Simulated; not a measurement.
# Single-point calculation of FeCo

- system: FeCo (Pm-3m, 4 atoms in the cell)
- method: DFT LDA, scalar-relativistic, plane waves, PAW, spin-polarised

The structure derives from an entry of the Crystallography Open Database. It belongs to a series of runs on one base structure; here: antiferromagnetic, doubled cell, propagation vector (1/2, 1/2, 1/2). Figures and captions count atoms from 1; the log counts them from 0 in places.

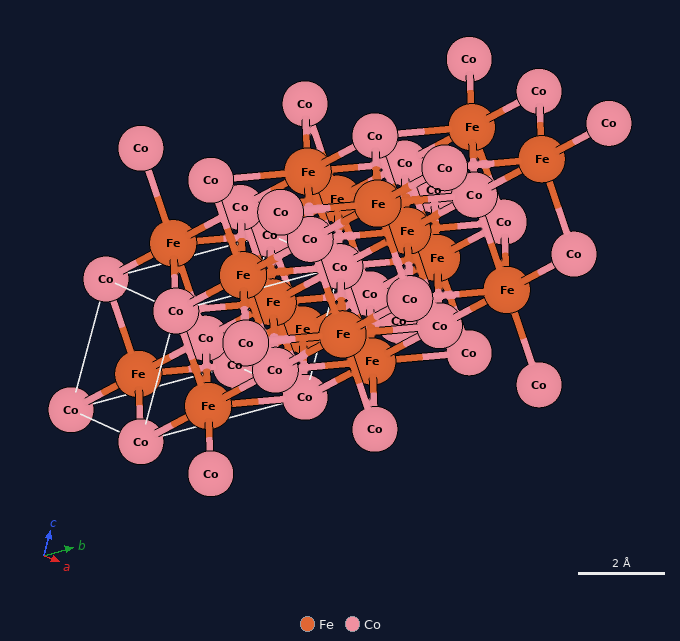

Fig. 1: The structure (ball-and-stick view of the reduced cell, repeated 2 × 2 × 2, seen slightly off an axis). Near neighbours in the crystal (not all of them lie inside the picture): Fe has 8 Co at 2.47 Å; Co has 8 Fe at 2.47 Å.

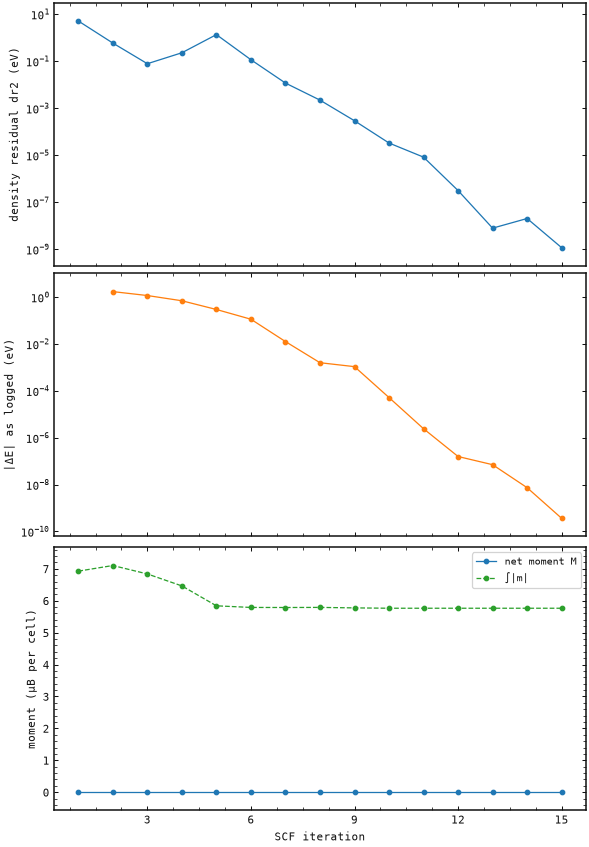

Fig. 2: Convergence of the self-consistent field: density residual dr2, size of the energy change and magnetic moment against the SCF iteration. The residual falls unevenly and jumps up by a factor of two or more 3 times on the way down. The net moment stays at 0.0 μB per cell.

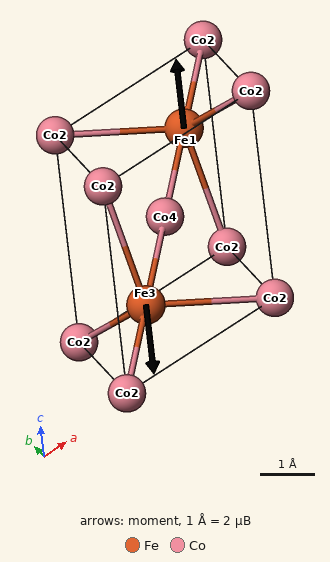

Fig. 3: Magnetic moments of the sites as black arrows (ball-and-stick view of the reduced cell, seen slightly off an axis; atoms are numbered from 1 in the order of the input); small moments hardly show. The run is collinear, so the axis drawn is arbitrary. Site moments: Fe1 (2.73 μB); Fe3 (−2.73 μB). They are counted near the atoms and needn't add up to the moment of the cell.

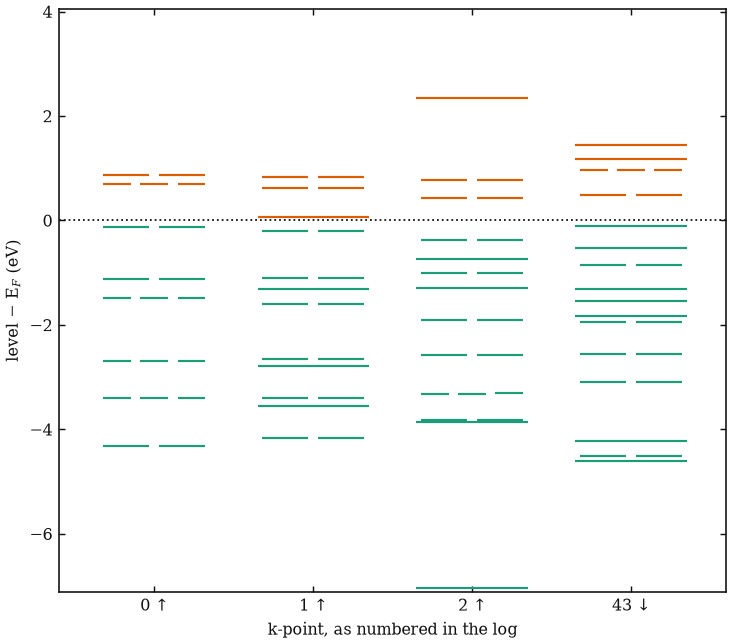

Fig. 4: Kohn–Sham levels near the Fermi level (dotted) at the few k-points that the log prints; levels within 0.02 eV of each other stand side by side. The system is metallic on the full mesh.

The input that produced these results follows, with the program's output.

Input file:
```yaml
crystal:
  lattice:
    - [2.8569993142, 0.0, 2.8569993142]
    - [0.0, 2.8569993142, 2.8569993142]
    - [0.0, 0.0, 5.7139986284]
  atoms:
    - { symbol: Fe, position: [0.5, 0.5, 0.75], spin: 2.5 }
    - { symbol: Co, position: [0.0, 0.0, 0.0], spin: 1.5 }
    - { symbol: Fe, position: [0.5, 0.5, 0.25], spin: -2.5 }
    - { symbol: Co, position: [0.0, 0.0, 0.5], spin: -1.5 }
basis:
  ecutwfc: 420
  ecutrho_ratio: 4
kpoints:
  mp_grid: { grid: [12, 12, 6] }
hamiltonian:
  xc: lda
scf:
  occupations: { method: gaussian, width: 0.05 }
output:
  forces: true
  stress: true
  eigenvalues: true
  populations: true
magnetization:
  spin_polarized: true
```

Launched with:
```bash
dft run input.yaml --threads 4 --pin off --max-ram 9216MiB --backend cpu --events-out ev --progress --plain --runs-dir out
```

Log:
```
Engine: dft, x86_64-unknown-linux-gnu
Pseudopotentials: kind: paw
Pseudopotential: Fe, paw, valence charge 16, recommended cutoff 420 eV (normal), Fe.paw
Pseudopotential: Co, paw, valence charge 17, recommended cutoff 420 eV (normal), Co.paw
Functional definition: SPW92
  exchange = slater_x
  correlation = pw_c
Crystal: 4 atoms, lattice volume = 46.640 Å³
Basis set: ecut = 420 eV, 941 PW (Γ)
Bands: 45, of which v1, the nominal top of the filled ones, is band 33 counted from 1 (32 counted from 0)
Symmetry: 24 space group operations
Space group: F-43m (ITA 216), of the structure as read, at distance tolerance 3.6e-5 Å
Magnetic group: BNS 216.77 (UNI 1579), of the structure as read, at distance tolerance 3.6e-5 Å
k-points: 44 of 864 (time reversal used)
Non-local potential: Fe, projectors of the file, l = 0: 3, l = 1: 2, l = 2: 3, l = 3: 1
Non-local potential: Co, projectors of the file, l = 0: 3, l = 1: 2, l = 2: 3, l = 3: 1
PAW form: soft (Blöchl's): semilocal exchange-correlation on the pseudo side does not see the compensation charge
PAW frozen core: Fe, regenerated for the run's functional, and the local potential with it (the file was generated under x = pbe(κ = 0.804, μ = 0.2195149727645171), c = pbe(β = 0.06672455060314922))
PAW frozen core: Co, regenerated for the run's functional, and the local potential with it (the file was generated under x = pbe(κ = 0.804, μ = 0.2195149727645171), c = pbe(β = 0.06672455060314922))
PAW one-centre angular grid: Fe, 590 points (default); XC on 64 Gauss nodes
PAW one-centre angular grid: Co, 590 points (default); XC on 64 Gauss nodes
Initial density: superposition of atomic densities (chi_scale 0.1, normalization cell)
Starting moments: Σ|m| = 8 μB on 4 of 4 sites
Starting magnetic order: antiferromagnet; a translation exchanges its spin sublattices: spin-degenerate at every k-point
Initial wavefunctions: pseudopotential atomic-orbital guess
Functional: x = slater, c = lda
SCF iter   1: F=—  HF=-18963.959844 eV  |F-HF|=—  |Δ(HF+E_count)|=         —  Δρ=8.77e-2 (↑8.77e-2 ↓8.77e-2)  dr2=5.17e0  dr2_m=1.30e0  M=0.000 μB ∫|m|=6.925 μB  β_m=0.30  ethr=3.10e-3  ⟨swp⟩=5.1  Hψ=6525  notcnv=0  defer=14
Mixer restart at iter 1: flushing history
preconditioner: auto → Kerker (q_TF=auto, 2.891 Å⁻¹)  [metal: Δε(μ)=0.004 eV  Ē_g=7.540 eV  σ=0.050 eV  W_gap=0.04  n_scr=14 (ndim 8)  ℏωp=31.7 eV  f_vac=0.000  D(μ)=4.42/eV (n_scr^D=58)]
spin=Collinear: Kerker preconditioning applied to the charge; magnetization (m = ρ↑ − ρ↓) channel mixes plain (no charge-response kernel on spin).
SCF iter   2: F=—  HF=-18962.243903 eV  |F-HF|=—  |Δ(HF+E_count)|=    1.72e0  Δρ=6.04e-2 (↑6.04e-2 ↓6.04e-2)  dr2=5.94e-1  dr2_m=1.37e0  M=0.000 μB ∫|m|=7.101 μB  β_m=0.46  ethr=3.10e-3  ⟨swp⟩=2.3  Hψ=3215  notcnv=0  defer=234
SCF iter   3: F=—  HF=-18963.416072 eV  |F-HF|=—  |Δ(HF+E_count)|=    1.17e0  Δρ=4.83e-2 (↑4.83e-2 ↓4.83e-2)  dr2=7.86e-2  dr2_m=9.78e-1  M=0.000 μB ∫|m|=6.837 μB  β_m=0.47  ethr=9.00e-4  ⟨swp⟩=2.2  Hψ=2687  notcnv=0  defer=234
SCF iter   4: F=—  HF=-18964.116513 eV  |F-HF|=—  |Δ(HF+E_count)|=   7.00e-1  Δρ=3.35e-2 (↑3.35e-2 ↓3.35e-2)  dr2=2.30e-1  dr2_m=4.19e-1  M=0.000 μB ∫|m|=6.462 μB  β_m=0.87  ethr=1.19e-4  ⟨swp⟩=3.0  Hψ=3431  notcnv=0  defer=234
SCF iter   5: F=—  HF=-18964.414011 eV  |F-HF|=—  |Δ(HF+E_count)|=   2.97e-1  Δρ=3.58e-2 (↑3.58e-2 ↓3.58e-2)  dr2=1.36e0  dr2_m=2.35e-2  M=0.000 μB ∫|m|=5.839 μB  β_m=0.65  ethr=1.19e-4  ⟨swp⟩=3.0  Hψ=4291  notcnv=0  defer=236
SCF iter   6: F=—  HF=-18964.299780 eV  |F-HF|=—  |Δ(HF+E_count)|=   1.14e-1  Δρ=1.10e-2 (↑1.10e-2 ↓1.10e-2)  dr2=1.16e-1  dr2_m=5.55e-3  M=0.000 μB ∫|m|=5.788 μB  β_m=0.83  ethr=1.19e-4  ⟨swp⟩=3.0  Hψ=4256  notcnv=0  defer=230
SCF iter   7: F=—  HF=-18964.312520 eV  |F-HF|=—  |Δ(HF+E_count)|=   1.27e-2  Δρ=3.83e-3 (↑3.83e-3 ↓3.83e-3)  dr2=1.18e-2  dr2_m=3.30e-3  M=0.000 μB ∫|m|=5.786 μB  β_m=0.87  ethr=1.19e-4  ⟨swp⟩=2.0  Hψ=2853  notcnv=0  defer=230
SCF iter   8: F=—  HF=-18964.310930 eV  |F-HF|=—  |Δ(HF+E_count)|=   1.59e-3  Δρ=1.77e-3 (↑1.77e-3 ↓1.77e-3)  dr2=2.22e-3  dr2_m=3.62e-4  M=0.000 μB ∫|m|=5.789 μB  β_m=0.93  ethr=1.79e-5  ⟨swp⟩=2.1  Hψ=3487  notcnv=0  defer=235
SCF iter   9: F=—  HF=-18964.312009 eV  |F-HF|=—  |Δ(HF+E_count)|=   1.08e-3  Δρ=7.65e-4 (↑7.65e-4 ↓7.65e-4)  dr2=2.94e-4  dr2_m=1.50e-4  M=0.000 μB ∫|m|=5.774 μB  β_m=0.97  ethr=3.36e-6  ⟨swp⟩=2.0  Hψ=3324  notcnv=0  defer=230
SCF iter  10: F=—  HF=-18964.311958 eV  |F-HF|=—  |Δ(HF+E_count)|=   5.18e-5  Δρ=1.79e-4 (↑1.79e-4 ↓1.79e-4)  dr2=3.32e-5  dr2_m=2.02e-6  M=0.000 μB ∫|m|=5.763 μB  β_m=0.98  ethr=4.46e-7  ⟨swp⟩=2.0  Hψ=2692  notcnv=0  defer=231
SCF iter  11: F=—  HF=-18964.311955 eV  |F-HF|=—  |Δ(HF+E_count)|=   2.42e-6  Δρ=7.89e-5 (↑7.89e-5 ↓7.89e-5)  dr2=8.33e-6  dr2_m=1.12e-7  M=0.000 μB ∫|m|=5.763 μB  β_m=0.99  ethr=5.04e-8  ⟨swp⟩=2.0  Hψ=2678  notcnv=0  defer=231
SCF iter  12: F=—  HF=-18964.311955 eV  |F-HF|=—  |Δ(HF+E_count)|=   1.58e-7  Δρ=2.75e-5 (↑2.75e-5 ↓2.75e-5)  dr2=3.15e-7  dr2_m=2.25e-7  M=0.000 μB ∫|m|=5.763 μB  β_m=1.00  ethr=1.26e-8  ⟨swp⟩=2.0  Hψ=2603  notcnv=0  defer=231
SCF iter  13: F=—  HF=-18964.311955 eV  |F-HF|=—  |Δ(HF+E_count)|=   7.07e-8  Δρ=1.73e-5 (↑1.73e-5 ↓1.73e-5)  dr2=7.93e-9  dr2_m=1.26e-7  M=0.000 μB ∫|m|=5.763 μB  β_m=0.84  ethr=4.77e-10  ⟨swp⟩=2.0  Hψ=2733  notcnv=0  defer=231
SCF iter  14: F=—  HF=-18964.311955 eV  |F-HF|=—  |Δ(HF+E_count)|=   7.38e-9  Δρ=5.05e-6 (↑5.05e-6 ↓5.05e-6)  dr2=2.04e-8  dr2_m=3.48e-9  M=0.000 μB ∫|m|=5.763 μB  β_m=0.90  ethr=1.20e-11  ⟨swp⟩=2.0  Hψ=3440  notcnv=0  defer=231
SCF iter  15: F=-18964.311955 eV  HF=-18964.311955 eV  |F-HF|=1.06e-9  |Δ(HF+E_count)|=  3.64e-10  Δρ=1.08e-6 (↑1.08e-6 ↓1.08e-6)  dr2=1.17e-9  dr2_m=2.25e-10  M=0.000 μB ∫|m|=5.763 μB  ethr=1.20e-11  ⟨swp⟩=7.3  Hψ=8360  notcnv=0
SCF 1 converged in 15 iterations: F = -18964.311955 eV  dr2 = 1.17e-9
  greatest PAW one-centre occupation: 1.003 electrons in one spin orbital (limit 2), on the Fe atom at site 2 (counted from 0), in its partial waves of l = 1
SCF converged after 15 iterations
Magnetization: 0.0000 μB (33.0000 up, 33.0000 down)
Absolute magnetization: 5.8357 μB (∫|ρ↑−ρ↓|, with the PAW one-centre terms)
Spin contamination: 3.4699 ħ² per cell (⟨S²⟩ above its minimum at these occupations)
Per-site moments (μB) at R_I (Å): [(2.7337440066342213, 1.0206215186854164), (-5.6102760716373885e-5, 1.0206215186854166), (-2.7337440066342213, 1.0206215186854166), (5.610276071637391e-5, 1.0206215186854164)]
Free energy (F): -18964.311955 eV
Harris-Foulkes:  -18964.311955 eV  (|F-HF|=1.06e-9)
Internal energy: -18964.309508 eV  (E = F + TS)
E sigma→0 (E₀):  -18964.310731 eV
Entropy (-TS):   -0.002447 eV (-0.612 meV/atom)
Fermi energy:    17.346423 eV
--- Per-component energies (eV) ---
  E_band       = -987.487034
  E_kinetic    = 1602.195048
  E_local      = -10087.381581  (includes V_loc(G=0)·N_el)
  E_nonlocal   = 1367.310217
  E_hartree    = 4207.609347
  E_xc         = -546.749404
  E_vxc        = -708.823099  (∫ρ·V_xc dr)
  E_paw        = -5516.473451  (= ΣΔE_a)
  E_vpaw       = -1576.010009  (= ΣTr[D̂ρ^β])
  E_aug_tail   = 0.001444  (compensation charges beyond the density's cutoff)
  E_ewald      = -9992.460700
  E_core_change = 1.639573  (= ΣΔE_core)
  E_smearing   = -0.002447  (= −TS)
  E_closure    = -0.000000  (closes the sum)
  Σ components = -18964.311955   (vs F -18964.311955, Δ=0.00e0)
--- Forces (eV/Å), atoms counted from 1 ---
  atom   1  Fe    -0.00000000     0.00000000     0.00000000
  atom   2  Co     0.00000000    -0.00000000     0.00000000
  atom   3  Fe    -0.00000000     0.00000000     0.00000000
  atom   4  Co     0.00000000    -0.00000000     0.00000000
  max |Σ_I F_I| component: 9.32e-21 eV/Å
--- Stress (GPa, compression-positive) ---
      -24.175617       0.000000       0.000000
        0.000000     -24.175617      -0.000000
        0.000000      -0.000000     -24.175617
  P = ⅓ Tr σ = -24.1756 GPa (-241.756 kbar)
--- Band table (eV; the first three rows and the last of 88) ---
  k-point 0 ↑: bands = ["-76.6303", "-76.6212", "-70.7107", "-67.6657", "-40.3368", "-40.3368", "-40.3368", "-40.3069", "-40.3069", "-40.3069", "-37.1212", "-37.1212", "-37.1212", "-34.1686", "-34.1686", "-34.1686", "8.7096", "13.0304", "13.0304", "13.9374", "13.9374", "13.9374", "14.6472", "14.6472", "14.6472", "15.8568", "15.8568", "15.8568", "16.2197", "16.2197", "17.2112", "17.2112", "18.0384", "18.0384", "18.0384", "18.2246", "18.2246", "25.5677", "25.5677", "25.5677", "25.7661", "25.7661", "25.7661", "26.6794", "26.6794"]
  k-point 1 ↑: bands = ["-76.6296", "-76.6217", "-70.7107", "-67.6658", "-40.3359", "-40.3350", "-40.3350", "-40.3090", "-40.3090", "-40.3078", "-37.1215", "-37.1209", "-37.1209", "-34.1691", "-34.1685", "-34.1685", "9.1275", "13.1756", "13.1756", "13.7892", "13.9499", "13.9499", "14.5584", "14.6974", "14.6974", "15.7497", "15.7497", "16.0302", "16.2390", "16.2390", "17.1491", "17.1491", "17.4034", "17.9688", "17.9688", "18.1704", "18.1704", "22.2463", "24.4250", "24.4250", "26.0501", "26.0501", "26.1396", "26.6421", "27.5832"]
  k-point 2 ↑: bands = ["-76.6279", "-76.6233", "-70.7107", "-67.6658", "-40.3314", "-40.3299", "-40.3299", "-40.3149", "-40.3149", "-40.3126", "-37.1222", "-37.1204", "-37.1204", "-34.1701", "-34.1685", "-34.1685", "10.3060", "13.4943", "13.5171", "13.5171", "14.0249", "14.0249", "14.0401", "14.7701", "14.7701", "15.4309", "15.4309", "16.0528", "16.3450", "16.3450", "16.6145", "16.9692", "16.9692", "17.7732", "17.7732", "18.1275", "18.1275", "19.6899", "23.9204", "23.9204", "25.0184", "25.0184", "25.9690", "26.5442", "30.0023"]
  k-point 43 ↓: bands = ["-76.6255", "-76.6254", "-70.7108", "-67.6659", "-40.3459", "-40.3443", "-40.3235", "-40.3234", "-40.2991", "-40.2991", "-37.1221", "-37.1221", "-37.1192", "-34.1694", "-34.1694", "-34.1680", "12.7353", "12.8298", "12.8298", "13.1151", "14.2498", "14.2534", "14.7831", "14.7831", "15.3922", "15.3923", "15.5146", "15.7969", "16.0278", "16.4977", "16.4977", "16.8207", "17.2337", "17.8369", "17.8369", "18.3030", "18.3030", "18.3178", "18.5267", "18.7854", "27.4810", "27.4810", "27.5878", "27.7560", "34.3321"]
--- Löwdin populations: 4 sites ---
  site symbol       q [e]    m [muB]
     0     Fe     15.6865     2.8197
     1     Co     16.8628    -0.0001
     2     Fe     15.6865    -2.8197
     3     Co     16.8628     0.0001
  spilling = 0.013656 (of n_electrons = 66.000000)
```

File populations.tsv:
```
# site	symbol	l	j	q_up	q_dn
# orbitals = lowdin
# n_electrons = 66.000000
# spilling = 0.013656
0	Fe	0_3S	-	0.994052	0.994505
0	Fe	0_4S	-	0.509815	0.462646
0	Fe	1_3P	-	2.998552	2.998380
0	Fe	2_3D	-	4.750704	1.977891
1	Co	0_3S	-	0.994242	0.994242
1	Co	0_4S	-	0.460309	0.460309
1	Co	1_3P	-	2.998586	2.998586
1	Co	2_3D	-	3.978247	3.978302
2	Fe	0_3S	-	0.994505	0.994052
2	Fe	0_4S	-	0.462646	0.509815
2	Fe	1_3P	-	2.998380	2.998552
2	Fe	2_3D	-	1.977891	4.750704
3	Co	0_3S	-	0.994242	0.994242
3	Co	0_4S	-	0.460309	0.460309
3	Co	1_3P	-	2.998586	2.998586
3	Co	2_3D	-	3.978302	3.978247
```

Key numbers:

```csv
quantity,value
outcome,converged
space group (tolerance 0.01 Å),Pm-3m (221)
electrons treated,66
free energy,−18964.3120 eV
Fermi energy,17.346 eV
gap on the k-point mesh,none (metallic)
net moment of the cell,0.00 μB
integrated absolute moment,5.84 μB
pressure,−24.18 GPa
largest force (length of the vector),under 0.001 eV/Å
hardware,"4 threads of Intel Xeon (Sapphire Rapids), 64 GiB of memory available, shared host"
wall time,5.3 s (CPU time 18 s)
peak memory,0.55 GiB
```

Remarks:

The cell is under a tension of 24 GPa at this level, so it is not at its equilibrium volume.
